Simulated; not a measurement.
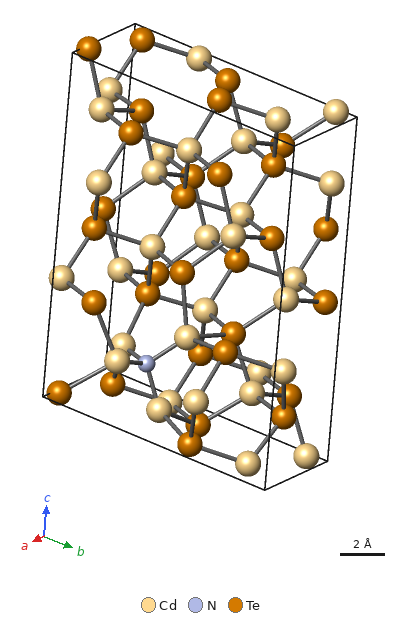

*The structure as given in the input (ball-and-stick view of the cell of the calculation, seen slightly off an axis). An atom can appear more than once, as a periodic image.*

Near neighbours in the periodic cell (some may lie outside the picture): Cd has 4 Te at 2.86 to 2.93 Å; Cd has 1 N at 2.22 to 2.23 Å and 3 Te at 2.97 to 3.04 Å; N has 4 Cd at 2.22 to 2.23 Å; Te has 4 Cd at 2.86 to 3.04 Å.

Single-point calculation of Cd24Te23N (part 1 of 2)

- system: Cd24Te23N (defect cell, 48 atoms in the cell)
- method: DFT PBE, scalar-relativistic, plane waves, PAW, spin-polarised

The structure derives from a Materials Project entry.

## The input
```yaml
crystal:
  lattice:
    - [0.0, 8.0723, 7.636903]
    - [0.0, -8.0723, 7.636903]
    - [14.163246, 0.0, -7.636903]
  atoms:
    - { symbol: Cd, position: [0.4181081329, 0.755815534, 0.1666601633] }
    - { symbol: Cd, position: [0.865072766, 0.2744894259, 0.1671467725] }
    - { symbol: Cd, position: [0.7323326372, 0.534665017, 0.2951587332] }
    - { symbol: Cd, position: [0.248905203, 0.0925882171, 0.3305911772] }
    - { symbol: Cd, position: [0.077242325, 0.4126113542, 0.4976107933] }
    - { symbol: Cd, position: [0.5808248528, 0.9115686145, 0.4951588224] }
    - { symbol: Cd, position: [0.4182751224, 0.249502916, 0.6707298935] }
    - { symbol: Cd, position: [0.9141504838, 0.7452215745, 0.6623374145] }
    - { symbol: Cd, position: [0.746001809, 0.0816951536, 0.8356932873] }
    - { symbol: Cd, position: [0.252406487, 0.5829264513, 0.8380520083] }
    - { symbol: Cd, position: [0.0849447597, 0.9280164074, 0.0026751109] }
    - { symbol: Cd, position: [0.6033527475, 0.406727765, 0.0388677964] }
    - { symbol: Cd, position: [0.5434821729, 0.2090097975, 0.1670195942] }
    - { symbol: Cd, position: [0.0025197593, 0.6682319431, 0.1666554199] }
    - { symbol: Cd, position: [0.8349054301, 0.9944178996, 0.3297174149] }
    - { symbol: Cd, position: [0.3306498053, 0.4979516256, 0.3297031449] }
    - { symbol: Cd, position: [0.1629906084, 0.8289369957, 0.4949829407] }
    - { symbol: Cd, position: [0.6676924586, 0.3327881149, 0.4977565879] }
    - { symbol: Cd, position: [0.4999030061, 0.6637077045, 0.6667114352] }
    - { symbol: Cd, position: [-5.40327e-05, 0.1637097854, 0.6667952801] }
    - { symbol: Cd, position: [0.8346073692, 0.5006362771, 0.8383879387] }
    - { symbol: Cd, position: [0.3364982261, 1.0019602423, 0.8356908977] }
    - { symbol: Cd, position: [0.1675197844, 0.334663736, 0.0036951756] }
    - { symbol: Cd, position: [0.6717203631, 0.831603121, 0.003691167] }
    - { symbol: "N", position: [0.6869523612, 0.3567180753, 0.1667906625] }
    - { symbol: Te, position: [0.1877182899, 0.8587431366, 0.1667500935] }
    - { symbol: Te, position: [0.0126571963, 0.1909500245, 0.3262151865] }
    - { symbol: Te, position: [0.5248224603, 0.6801246977, 0.3273735723] }
    - { symbol: Te, position: [0.3520944457, 0.0226286445, 0.4977087462] }
    - { symbol: Te, position: [0.8475582998, 0.5199559954, 0.4891779334] }
    - { symbol: Te, position: [0.6861911746, 0.8543614855, 0.6658432149] }
    - { symbol: Te, position: [0.1871370778, 0.3551922704, 0.6676129021] }
    - { symbol: Te, position: [0.0210551938, 0.6914139402, 0.8357248821] }
    - { symbol: Te, position: [0.5249831694, 0.1976357293, 0.8441844565] }
    - { symbol: Te, position: [0.3640832765, 0.5193263033, 0.0059359538] }
    - { symbol: Te, position: [0.8530885213, 0.031300873, 0.0070264535] }
    - { symbol: Te, position: [0.0923719696, 0.4320882333, 0.166704226] }
    - { symbol: Te, position: [0.6042935408, 0.9513641819, 0.1666889528] }
    - { symbol: Te, position: [0.4446835881, 0.2717068572, 0.326621057] }
    - { symbol: Te, position: [0.9286683831, 0.7584102383, 0.3292214902] }
    - { symbol: Te, position: [0.7717904806, 0.1010600207, 0.4982295309] }
    - { symbol: Te, position: [0.270782444, 0.6009835848, 0.4987137081] }
    - { symbol: Te, position: [0.1069114878, 0.9342521373, 0.6661465852] }
    - { symbol: Te, position: [0.6074195511, 0.4347766386, 0.6672657854] }
    - { symbol: Te, position: [0.4402747277, 0.7698188749, 0.8352401345] }
    - { symbol: Te, position: [0.9385127346, 0.2687930662, 0.834706443] }
    - { symbol: Te, position: [0.7660269288, 0.5960706524, 0.0041639853] }
    - { symbol: Te, position: [0.2842817215, 0.1114161566, 0.0067570416] }
magnetization:
  spin_polarized: true
basis:
  ecutwfc: 420
  fft_grid_basis: typed
kpoints:
  mp_grid: { grid: [1, 1, 1] }
hamiltonian:
  xc: pbe
  pseudopotentials: { kind: paw }
scf:
  occupations: { method: gaussian, width: 0.05 }
  n_extra_bands: 18
output:
  forces: true
  stress: false
  eigenvalues: true
  bader: false
  write_density: false
  volumetric_format: npy
  populations: true
  band_densities:
    - { e_range: [-0.25, 0.25] }
    - { e_range: [-1.2, 0.0] }
    - { e_range: [0.0, 1.2] }
    - { e_range: [-0.09, 0.01] }
    - { e_range: [0.35, 0.41] }
    - { e_range: [-0.78, -0.53] }
    - { e_range: [-1.75, -0.95] }
  dos:
    e_range: [-30, 8]
    de: 0.02
    method: { smearing: { sigma: 0.03, scheme: gaussian } }
    projected: { site_lists: { Cd: [Cd], "N": ["N"], Te: [Te] } }
checkpoint:
  read: start.run
  write: ck
  compress: false
  write_wavefunctions: false
  write_every: 100000
```

Launched with:
```bash
dft run input.yaml --threads 8 --pin off --max-ram 16384MiB --backend cpu --events-out ev --progress --plain --runs-dir out
```

## Log
```
Warning: checkpoint.read: spin seed differs: saved df903fcd26f0…, current 083a080d8c0e…; the loaded state replaces the seed-built initial guess (but the starting_ns of a DFT+U solve that opens without the state's occupation matrices), so the run may converge into the producing seed's basin, or, where the symmetry group that follows from this deck's starting moments and starting_ns does not hold the saved magnetisation, lose that magnetisation at its first build. Where atoms have moved since the state was saved, this difference can also decide whether moments are moved with them. A self-consistent run of this deck without the state starts from its starting moments and, under a DFT+U term, its starting_ns
scf.n_extra_bands = 18 over 427 filled bands (N_el = 853.0): the run solves 445 bands
Engine: dft, aarch64-unknown-linux-gnu
Pseudopotentials: kind: paw
Pseudopotential: Cd, paw, valence charge 20, recommended cutoff 420 eV (normal), Cd.paw
Pseudopotential: N, paw, valence charge 5, recommended cutoff 420 eV (normal), N.paw
Pseudopotential: Te, paw, valence charge 16, recommended cutoff 420 eV (normal), Te.paw
Functional definition: PBE
  parameter kappa = 0.804
  parameter beta = 0.06672455060314922
  exchange = pbe_x(kappa = kappa, mu = beta*pi^2/3)
  correlation = pbe_c(beta = beta)
Crystal: 48 atoms, lattice volume = 1746.254 Å³
Basis set: ecut = 420 eV, 34125 PW (Γ), exchange–correlation on 150×150×216 points (8 copies of the dense FFT grid, shifted against one another)
Bands: 445, of which v1, the nominal top of the filled ones, is band 427 counted from 1 (426 counted from 0)
Symmetry: 1 space group operations
Space group: P1 (ITA 1), of the structure as read, at distance tolerance 1.2e-4 Å
k-points: 1
Non-local potential: Cd, projectors of the file, l = 0: 3, l = 1: 2, l = 2: 2, l = 3: 1
Non-local potential: N, projectors of the file, l = 0: 2, l = 1: 2, l = 2: 1
Non-local potential: Te, projectors of the file, l = 0: 2, l = 1: 2, l = 2: 2, l = 3: 2
PAW form: soft (Blöchl's): semilocal exchange-correlation on the pseudo side does not see the compensation charge
PAW one-centre angular grid: Cd, 590 points (default); XC on 64 Gauss nodes
PAW one-centre angular grid: N, 110 points (default); XC on 64 Gauss nodes
PAW one-centre angular grid: Te, 590 points (default); XC on 64 Gauss nodes
Initial density: read from a saved state, or passed on in memory by an earlier SCF of this step, an earlier step, the calling program or the single point that the run made first
Stability of the state it starts from, as read at its close in the collinear treatment: not read negative (Ritz values of 1 − χ₀K, real part plus size of imaginary part, from 0.28 to 0.37, by its mixing steps under no symmetry); its run was given moments
Initial wavefunctions: pseudopotential atomic-orbital guess
Functional: x = pbe(κ = 0.804, μ = 0.2195149727645171), c = pbe(β = 0.06672455060314922)
iter 1 solved again at ethr=5.94e-8 eV; its pass at ethr=3.10e-3 eV (dr2=5.07e-4 eV) is discarded
SCF iter   1: F=—  HF=-359047.596373 eV  |F-HF|=—  |Δ(HF+E_count)|=         —  Δρ=3.92e-7 (↑3.92e-7 ↓3.76e-7)  dr2=1.22e-8  dr2_m=7.81e-10  M=0.000 μB ∫|m|=0.000 μB  β_m=0.30  ethr=5.94e-8  ⟨swp⟩=4.0  Hψ=6268  notcnv=0
eigensolver tolerance schedule: the retry pair's looser diagonalisation over-reported the residual by 41365.63 of it (diagonalisation noise at 3.82 of the residual, at the tolerance the schedule requests for it); recorded, not acted on — ethr = c·dr2/N_el stays at c = 1.0e-1
preconditioner: auto → Resta (q_TF=auto, 2.421 Å⁻¹)  ε∞=5.6  [insulator: Δε(μ)=0.403 eV  Ē_g=8.627 eV  σ=0.050 eV  W_gap=0.70  n_scr=424 (ndim 8)  ℏωp=18.4 eV  f_vac=0.203  D(μ)=38.73/eV (n_scr^D=236)  ε∞_Penn≈5.6]
spin=Collinear: Resta preconditioning applied to the charge; magnetization (m = ρ↑ − ρ↓) channel mixes plain (no charge-response kernel on spin).
SCF iter   2: F=—  HF=-359047.597733 eV  |F-HF|=—  |Δ(HF+E_count)|=   1.36e-3  Δρ=3.38e-7 (↑2.91e-7 ↓3.38e-7)  dr2=6.68e-9  dr2_m=5.36e-10  M=0.000 μB ∫|m|=0.000 μB  β_m=0.62  ethr=1.44e-12  ⟨swp⟩=8.0  Hψ=3924  notcnv=0
SCF iter   3: F=-359047.597733 eV  HF=-359047.597733 eV  |F-HF|=9.90e-10  |Δ(HF+E_count)|=   7.39e-9  Δρ=2.81e-7 (↑2.81e-7 ↓1.89e-7)  dr2=4.03e-9  dr2_m=1.37e-10  M=0.000 μB ∫|m|=0.000 μB  ethr=1.00e-12  ⟨swp⟩=1.0  Hψ=2630  notcnv=0
SCF 1 converged in 3 iterations: F = -359047.597733 eV  dr2 = 4.03e-9
  greatest PAW one-centre occupation: 1.000 electrons in one spin orbital (limit 2), on the Cd atom at site 13 (counted from 0), in its partial waves of l = 0
NSCF: frozen V_eff on 1 k-points
SCF converged after 3 iterations
Magnetization: 0.0001 μB (426.5000 up, 426.5000 down)
Absolute magnetization: 0.0001 μB (∫|ρ↑−ρ↓|, with the PAW one-centre terms)
Spin contamination: 0.0000 ħ² per cell (⟨S²⟩ above its minimum at these occupations)
Per-site moments (μB) at R_I (Å): [(1.3985455688749201e-7, 1.180385485800454), (1.3568664263573662e-7, 0.9176734309830287), (1.0337149282894864e-7, 0.9202150276892842), (8.229089589331534e-8, 1.1906284562530236), (1.4391061104950284e-7, 1.1792468458789533), (8.65377111288551e-8, 1.1889963757788427), (9.32909415203977e-8, 1.1860757533839026), (9.352152394267875e-8, 1.1869620618322672), (1.515172222034973e-7, 1.1787181099331792), (9.179530365438333e-8, 1.1895553796869949), (8.579289986182526e-8, 1.1900742664095065), (1.0101574421757825e-7, 0.9191310308301719), (1.1951245749832521e-7, 0.9181075757229211), (1.9064639698544727e-7, 1.179345134484889), (1.6539216388418986e-7, 1.1854036847326594), (1.5920388588578005e-7, 1.1842091567555992), (1.3422381997399234e-7, 1.1843405988808287), (1.461391540873386e-7, 1.184573096950674), (1.4393197341237365e-7, 1.184373151538066), (1.4365349190665997e-7, 1.1841696563002082), (1.328620405457835e-7, 1.1847241809225308), (1.439545490126354e-7, 1.1847160903715042), (1.5599494476658353e-7, 1.183734022042429), (1.648970936556335e-7, 1.185555020021035), (9.96321386161639e-6, 0.9176734309830287), (1.6206869527949028e-6, 1.180385485800454), (9.971862208389922e-7, 1.1862438233523351), (1.4195914476059988e-6, 1.1905604440608082), (9.801628245588785e-7, 1.19323631599147), (1.3325682961390266e-6, 1.1792468458789533), (9.640450766061358e-7, 1.1869620618322672), (9.697834752280434e-7, 1.1860757533839026), (9.971596857082298e-7, 1.193690088225588), (1.3475184688284748e-6, 1.1787181099331792), (1.3783030262436109e-6, 1.1908188829767632), (1.0592917941356183e-6, 1.1863293084989037), (1.609463874479779e-6, 1.179345134484889), (1.8322635766394409e-6, 1.1903325243610212), (1.4757120657645774e-6, 1.1842091567555992), (1.514146515307483e-6, 1.1854036847326594), (1.23202943676933e-6, 1.1888344422172878), (1.2445938573866707e-6, 1.1843405988808287), (1.1557503094294166e-6, 1.1841696563002082), (1.1571631246840163e-6, 1.184373151538066), (1.260189995657207e-6, 1.188919698233125), (1.2745186966705664e-6, 1.1847241809225308), (1.5538329607199305e-6, 1.185555020021035), (1.5287984783775548e-6, 1.183734022042429)]
Free energy (F): -359047.597733 eV
Harris-Foulkes:  -359047.597733 eV  (|F-HF|=9.90e-10)
Internal energy: -359047.549326 eV  (E = F + TS)
E sigma→0 (E₀):  -359047.573529 eV
Entropy (-TS):   -0.048407 eV (-1.008 meV/atom)
Fermi energy:    6.377931 eV
--- Per-component energies (eV) ---
  E_band       = -19465.396848
  E_kinetic    = 16358.938458
  E_local      = -133129.362461  (includes V_loc(G=0)·N_el)
  E_nonlocal   = -6283.677531
  E_hartree    = 66545.717637
  E_xc         = -7135.051191
  E_vxc        = -7755.984931  (∫ρ·V_xc dr)
  E_paw        = -205373.026367  (= ΣΔE_a)
  E_vpaw       = -21746.740254  (= ΣTr[D̂ρ^β])
  E_aug_tail   = -0.003798  (compensation charges beyond the density's cutoff)
  E_ewald      = -90031.084072
  E_smearing   = -0.048407  (= −TS)
  E_closure    = 0.000000  (closes the sum)
  Σ components = -359047.597733   (vs F -359047.597733, Δ=0.00e0)
```

Run time: the run behind this (48 atoms in its input, 3 SCF iterations) took 55 s (wall time) on 8 threads of Arm Neoverse V1, with a peak memory of 6.2 GiB. The host was shared, and the program was a development build.
